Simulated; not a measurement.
System: AlInN2, space group P-4m2, 4 atoms in the cell.

```cif
data_structure
_symmetry_space_group_name_H-M 'P-4m2'
_symmetry_Int_Tables_number 115
_cell_length_a 3.3220
_cell_length_b 3.3220
_cell_length_c 4.7537
_cell_angle_alpha 90.000
_cell_angle_beta 90.000
_cell_angle_gamma 90.000
_cell_volume 52.46
loop_
_atom_site_label
_atom_site_type_symbol
_atom_site_symmetry_multiplicity
_atom_site_Wyckoff_symbol
_atom_site_fract_x
_atom_site_fract_y
_atom_site_fract_z
_atom_site_occupancy
Al1 Al 1 a 0.00000 0.00000 0.00000 1
In1 In 1 c 0.50000 0.50000 0.50000 1
N1 N 2 g 0.00000 0.50000 0.20889 1
```

DFT PBE, scalar-relativistic, plane waves, PAW, no spin polarisation, 8×8×6 k mesh, 420 eV cutoff, Gaussian smearing of 0.02 eV.

What does the calculation give for the electronic structure? The path is Γ–X–M–Γ–Z–R–A–Z|X–R|M–A.

The material is gapped. The gap along this path is 1.03 eV and direct: both edges lie at Γ. Two bands meet at the valence-band top at Γ: it is doubly degenerate (spin aside). The direct gaps are 4.64 eV at M, 1.03 eV at Γ and 4.59 eV at Z.

The structure is an invented one, so it need not be a known or stable phase.

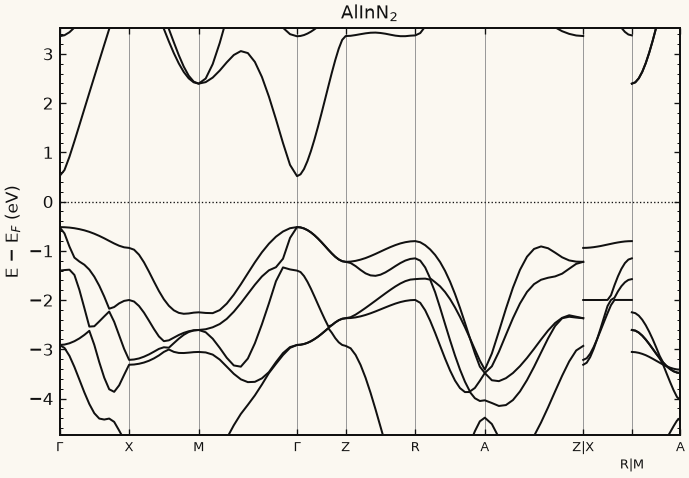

Band structure. Energies are counted from the Fermi level.

The PBE single point behind this (4 atoms in its input) took 2.2 min (wall time) on one thread of Intel Xeon at 2.5 GHz (Skylake/Cascade Lake), with a peak memory of 0.4 GiB. Launch command: `dft run input.yaml --threads 1 --pin off --max-ram 2560MiB --backend cpu --events-out ev --progress --plain --runs-dir out`. The host was shared, and the program was a development build.
